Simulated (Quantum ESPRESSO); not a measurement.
## AlAs (F-43m): potentials for phonons

Wanted: the same phonon run on AlAs (F-43m) at several levels.

Method: DFT LDA, scalar-relativistic, plane waves, PseudoDojo norm-conserving pseudopotentials, in Quantum ESPRESSO 7.5.

## Step 1: The structure

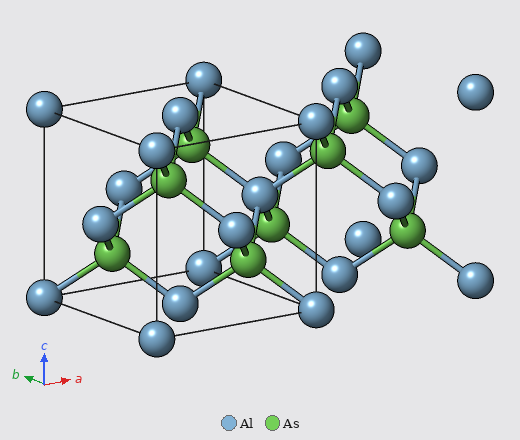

Start, viewed from a free direction; aluminium light blue, arsenic green. 2×1×1 cells are drawn. This picture shows the conventional cell, with its axes. Bonds to atoms that aren't drawn are left out. Some periodic images of atoms are drawn too.

## Step 2: A first look

Before anything dear is run, a loose run with smearing shows whether this is a metal and how far the cell is from rest.

File probe.in:

```
&CONTROL
  calculation = 'scf'
  prefix      = 'x'
  outdir      = './tmp'
  pseudo_dir  = './pseudo'
  tprnfor     = .true.
  tstress     = .true.
  verbosity   = 'high'
/
&SYSTEM
  ibrav       = 0
  nat         = 2
  ntyp        = 2
  ecutwfc     = 80.0
  occupations = 'smearing'
  smearing    = 'gaussian'
  degauss     = 0.01
/
&ELECTRONS
  conv_thr         = 1.0d-07
  mixing_beta      = 0.7
  electron_maxstep = 100
/
ATOMIC_SPECIES
 Al     26.9815  Al.upf
 As     74.9216  As.upf
CELL_PARAMETERS angstrom
    -2.830400000    0.000000000    2.830400000
     0.000000000    2.830400000    2.830400000
    -2.830400000    2.830400000    0.000000000
ATOMIC_POSITIONS crystal
 Al     0.000000000   0.000000000   0.000000000
 As     0.250000000   0.250000000   0.250000000
K_POINTS automatic
 6 6 6 0 0 0
```

Started as:

```sh
> OMP_NUM_THREADS=1 mpirun -n 8 pw.x -nk 8 -in probe.in > probe.out
```

The log of the run:

```text
[banners, grids, parts of the stress and lines that vanish by symmetry left out]
Program PWSCF v.7.5
     Message from routine setup:
     using ibrav=0 with symmetry is DISCOURAGED, use correct ibrav instead
[...]
kinetic-energy cutoff     =      80.0000  Ry
     charge density cutoff     =     320.0000  Ry
     scf convergence threshold =      1.0E-07
[...]
Exchange-correlation= SLA  PW   NOGX NOGC
                           (   1   4   0   0   0   0   0)
[...]
24 Sym. Ops. (no inversion) found
[...]
(     0          1          0      )
                  (     0          0          1      )
[...]
(  0.0000000  1.0000000  0.0000000 )
                  ( -0.0000000 -0.0000000  1.0000000 )
[...]
(     1          0         -1      )
                  (     0          0         -1      )
[...]
(  0.0000000  1.0000000  0.0000000 )
[...]
(    -1          0          1      )
                  (    -1          0          0      )
[...]
( -0.0000000 -0.0000000  1.0000000 )
                  (  0.0000000 -1.0000000 -0.0000000 )
[...]
number of k points=    16  Gaussian smearing, width (Ry)=  0.0100
[...]
End of self-consistent calculation
[...]
the Fermi energy is     6.8683 ev
!    total energy              =    -216.74324414 Ry
[...]
convergence has been achieved in   6 iterations
[...]
atom    1 type  1   force =    -0.00000000   -0.00000000    0.00000000
     atom    2 type  2   force =     0.00000000    0.00000000   -0.00000000
[...]
Total force =     0.000000     Total SCF correction =     0.000000
[...]
total   stress  (Ry/bohr**3)                   (kbar)     P=      -15.22
[...]
XML data file, charge density, pseudopotentials, collected wavefunctions

   JOB DONE.
```

The job ended after 4.6 s (8 MPI ranks of Intel Xeon at 2.70GHz, shared host).

Numbers from this step:

| Item | Value |
| --- | --- |
| volume per atom | 22.67 Å³ |
| pressure | -1.522 GPa |
| gap on the k-mesh | 1.349 eV |

A gap of 1.3 eV opens on this mesh, so the crystal is taken as an insulator; the start stands at -1.5 GPa.

## Step 3: Relaxing the cell and atoms

Frequencies change by per cents with a per cent of volume, so the structure is first brought to rest at this level of theory.

File relax.in:

```
&CONTROL
  calculation   = 'vc-relax'
  prefix        = 'x'
  outdir        = './tmp'
  pseudo_dir    = './pseudo'
  tprnfor       = .true.
  tstress       = .true.
  forc_conv_thr = 2.0d-05
  etot_conv_thr = 1.0d-07
  nstep         = 40
/
&SYSTEM
  ibrav       = 0
  nat         = 2
  ntyp        = 2
  ecutwfc     = 80.0
  occupations = 'fixed'
  nbnd        = 11
/
&ELECTRONS
  conv_thr         = 1.0d-11
  mixing_beta      = 0.7
  electron_maxstep = 100
/
&IONS
/
&CELL
  press_conv_thr = 0.2
/
ATOMIC_SPECIES
 Al     26.9815  Al.upf
 As     74.9216  As.upf
CELL_PARAMETERS angstrom
    -2.830400000    0.000000000    2.830400000
     0.000000000    2.830400000    2.830400000
    -2.830400000    2.830400000    0.000000000
ATOMIC_POSITIONS crystal
 Al     0.000000000   0.000000000   0.000000000
 As     0.250000000   0.250000000   0.250000000
K_POINTS automatic
 10 10 10 0 0 0
```

Started as:

```sh
> OMP_NUM_THREADS=1 mpirun -n 8 pw.x -nk 8 -in relax.in > relax.out
```

The log of the run:

```text
[banners, grids, parts of the stress and lines that vanish by symmetry left out]
[banner, memory and clock lines left out]
Program PWSCF v.7.5

[...]
kinetic-energy cutoff     =      80.0000  Ry
     charge density cutoff     =     320.0000  Ry
     scf convergence threshold =      1.0E-11
[...]
energy convergence thresh.=      1.0E-07
     force convergence thresh. =      2.0E-05
     press convergence thresh. =      2.0E-01
     Exchange-correlation= SLA  PW   NOGX NOGC
                           (   1   4   0   0   0   0   0)
[...]
24 Sym. Ops. (no inversion) found
[...]
number of k points=    47
[...]
End of self-consistent calculation
[...]
highest occupied, lowest unoccupied level (ev):     6.2467    7.6013
!    total energy              =    -216.74419639 Ry
[...]
convergence has been achieved in  10 iterations
[...]
atom    1 type  1   force =    -0.00000000   -0.00000000    0.00000000
     atom    2 type  2   force =    -0.00000000    0.00000000    0.00000000
     Total force =     0.000000     Total SCF correction =     0.000000
[...]
total   stress  (Ry/bohr**3)                   (kbar)     P=      -15.27
[...]
number of bfgs steps    =   0
[...]
CELL_PARAMETERS (angstrom)
[...]
ATOMIC_POSITIONS (crystal)
Al               0.0000000000        0.0000000000       -0.0000000000
As               0.2500000000        0.2500000000        0.2500000000
[...]
New effective cutoffs (rho, wfc):  320.08   80.41
[...]
End of self-consistent calculation
[...]
highest occupied, lowest unoccupied level (ev):     6.3327    7.6746
!    total energy              =    -216.74439673 Ry
[...]
convergence has been achieved in   5 iterations
[...]
atom    1 type  1   force =    -0.00000000    0.00000000    0.00000000
     atom    2 type  2   force =    -0.00000000    0.00000000   -0.00000000
     Total force =     0.000000     Total SCF correction =     0.000000
[...]
total   stress  (Ry/bohr**3)                   (kbar)     P=       -9.51
[...]
number of bfgs steps    =   1
[...]
CELL_PARAMETERS (angstrom)
[...]
ATOMIC_POSITIONS (crystal)
Al               0.0000000000        0.0000000000       -0.0000000000
As               0.2500000000        0.2500000000        0.2500000000
[...]
New effective cutoffs (rho, wfc):  322.60   81.04
[...]
End of self-consistent calculation
[...]
highest occupied, lowest unoccupied level (ev):     6.4633    7.7858
!    total energy              =    -216.74451897 Ry
[...]
convergence has been achieved in   7 iterations
[...]
atom    1 type  1   force =     0.00000000   -0.00000000    0.00000000
     atom    2 type  2   force =     0.00000000   -0.00000000   -0.00000000
     Total force =     0.000000     Total SCF correction =     0.000000
[...]
total   stress  (Ry/bohr**3)                   (kbar)     P=       -0.57
[...]
number of bfgs steps    =   2
[...]
CELL_PARAMETERS (angstrom)
[...]
ATOMIC_POSITIONS (crystal)
[...]
New effective cutoffs (rho, wfc):  322.76   81.08
[...]
End of self-consistent calculation
[...]
highest occupied, lowest unoccupied level (ev):     6.4717    7.7929
!    total energy              =    -216.74451940 Ry
[...]
convergence has been achieved in   6 iterations
[...]
atom    1 type  1   force =     0.00000000    0.00000000    0.00000000
     atom    2 type  2   force =     0.00000000    0.00000000    0.00000000
     Total force =     0.000000     Total SCF correction =     0.000000
[...]
total   stress  (Ry/bohr**3)                   (kbar)     P=        0.01
[...]
number of bfgs steps    =   3
[...]
small trust_radius: resetting bfgs history
[...]
CELL_PARAMETERS (angstrom)
[...]
ATOMIC_POSITIONS (crystal)
[...]
New effective cutoffs (rho, wfc):  322.76   81.08
[...]
End of self-consistent calculation
[...]
highest occupied, lowest unoccupied level (ev):     6.4716    7.7928
!    total energy              =    -216.74451940 Ry
[...]
convergence has been achieved in   2 iterations
[...]
atom    1 type  1   force =    -0.00000000   -0.00000000   -0.00000000
     atom    2 type  2   force =     0.00000000    0.00000000    0.00000000
     Total force =     0.000000     Total SCF correction =     0.000000
[...]
total   stress  (Ry/bohr**3)                   (kbar)     P=        0.00
[...]
bfgs converged in   5 scf cycles and   4 bfgs steps
[...]
End of BFGS Geometry Optimization
     Final enthalpy           =    -216.7445193962 Ry
     File ./tmp/x.bfgs deleted, as requested
[...]
CELL_PARAMETERS (angstrom)
[...]
ATOMIC_POSITIONS (crystal)
Al               0.0000000000        0.0000000000       -0.0000000000
As               0.2500000000        0.2500000000        0.2500000000
[...]
Final scf calculation at the relaxed structure.
[...]
kinetic-energy cutoff     =      80.0000  Ry
     charge density cutoff     =     320.0000  Ry
     scf convergence threshold =      1.0E-13
[...]
press convergence thresh. =      2.0E-01
     Exchange-correlation= SLA  PW   NOGX NOGC
                           (   1   4   0   0   0   0   0)
[...]
24 Sym. Ops. (no inversion) found
[...]
number of k points=    47
[...]
c_bands:  1 eigenvalues not converged
[...]
End of self-consistent calculation
[...]
highest occupied, lowest unoccupied level (ev):     6.4716    7.7929
!    total energy              =    -216.74447731 Ry
[...]
convergence has been achieved in  12 iterations
[...]
atom    1 type  1   force =    -0.00000000   -0.00000000    0.00000000
     atom    2 type  2   force =     0.00000000    0.00000000   -0.00000000
     Total force =     0.000000     Total SCF correction =     0.000000
[...]
total   stress  (Ry/bohr**3)                   (kbar)     P=       -0.64
[...]
XML data file, charge density, pseudopotentials, collected wavefunctions
```

Wall time 36 s (8 MPI ranks).

Relaxation path:

```csv
step,energy less that of the first step (eV),largest force (eV/Å),pressure (GPa),volume (Å³)
1,0.0000,0.0000,-1.53,45.35
2,-0.0027,0.0000,-0.95,45.00
3,-0.0044,0.0000,-0.06,44.47
4,-0.0044,0.0000,0.00,44.44
5,-0.0044,0.0000,0.00,44.44
6,-0.0038,0.0000,-0.06,44.44
```

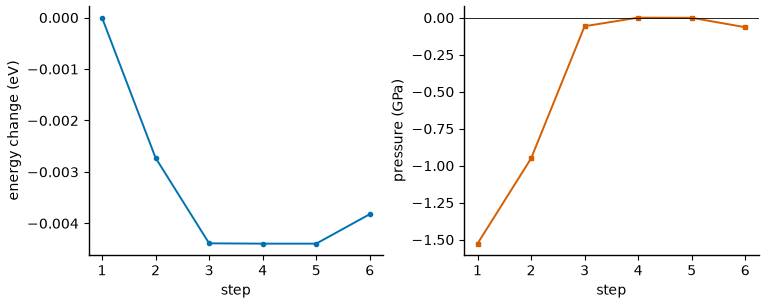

Energy and pressure along the relaxation.

| conventional cell, symmetrised | before | after | change |
| --- | --- | --- | --- |
| a (Å) | 5.661 | 5.623 | -0.7 % |
| b (Å) | 5.661 | 5.623 | -0.7 % |
| c (Å) | 5.661 | 5.623 | -0.7 % |
| volume (Å³/atom) | 22.67 | 22.22 | -2.0 % |

The relaxed structure:

```
Al As
1.0
    -2.81134    0.00000    2.81134
     0.00000    2.81134    2.81134
    -2.81134    2.81134    0.00000
Al As
1 1
Cartesian
  0.0000 0.0000 0.0000
  -1.4057 1.4057 1.4057
```

The last row of the table of steps is pw.x's closing run on a basis chosen anew for the final cell, so its energy can jump.

Read from the output:

* volume per atom: 22.22 Å³
* pressure: -0.064 GPa
* gap on the k-mesh: 1.321 eV

The volume changes by -2.0 % from the cell with which this run began.

## Step 4: Self-consistent run for the response

Perturbation theory inherits every error of the wavefunctions, so the threshold is set near the limit of the arithmetic. With a gap, occupations are fixed, which also allows the response to an electric field.

File scf.in:

```
&CONTROL
  calculation = 'scf'
  prefix      = 'x'
  outdir      = './tmp'
  pseudo_dir  = './pseudo'
  tprnfor     = .true.
  tstress     = .true.
/
&SYSTEM
  ibrav       = 0
  nat         = 2
  ntyp        = 2
  ecutwfc     = 80.0
  occupations = 'fixed'
  nbnd        = 11
/
&ELECTRONS
  conv_thr         = 1.0d-12
  mixing_beta      = 0.7
  electron_maxstep = 100
/
ATOMIC_SPECIES
 Al     26.9815  Al.upf
 As     74.9216  As.upf
CELL_PARAMETERS angstrom
    -2.811344032    0.000000000    2.811344032
     0.000000000    2.811344032    2.811344032
    -2.811344032    2.811344032    0.000000000
ATOMIC_POSITIONS crystal
 Al     0.000000000   0.000000000   0.000000000
 As     0.250000000   0.250000000   0.250000000
K_POINTS automatic
 12 12 12 0 0 0
```

Started as:

```sh
> OMP_NUM_THREADS=1 mpirun -n 8 pw.x -nk 8 -in scf.in > scf.out
```

The log of the run:

```text
[banners, grids, parts of the stress and lines that vanish by symmetry left out]
[banner, memory and clock lines left out]
Program PWSCF v.7.5

[...]
kinetic-energy cutoff     =      80.0000  Ry
     charge density cutoff     =     320.0000  Ry
     scf convergence threshold =      1.0E-12
[...]
Exchange-correlation= SLA  PW   NOGX NOGC
                           (   1   4   0   0   0   0   0)
[...]
24 Sym. Ops. (no inversion) found
[...]
number of k points=    72
[...]
End of self-consistent calculation
[...]
highest occupied, lowest unoccupied level (ev):     6.4714    7.7929
!    total energy              =    -216.74449624 Ry
[...]
convergence has been achieved in  11 iterations
[...]
atom    1 type  1   force =    -0.00000000   -0.00000000    0.00000000
     atom    2 type  2   force =    -0.00000000    0.00000000    0.00000000
     Total force =     0.000000     Total SCF correction =     0.000000
[...]
total   stress  (Ry/bohr**3)                   (kbar)     P=       -0.62
[...]
XML data file, charge density, pseudopotentials, collected wavefunctions
```

Run time: 16 s. Hardware: 8 MPI ranks; 2.1 min of CPU time.

Read from the output:

| Item | Value |
| --- | --- |
| pressure | -0.062 GPa |
| gap on the k-mesh | 1.322 eV |

The cell stands at -0.062 GPa, close enough for phonons.

(Continued in part 2 of 3.)

[Host names and launcher messages were left out of these logs when they were recorded.]

[Logs are printed without paths, hosts, clocks, repeated set-up lines and the standing remarks that a program may print on its own settings, such as how far it seeks lower states.]

[Hosts, paths, dates, database ids (printed as entryN), source tags and the programs' standing remarks are cut or masked in the printed files.]
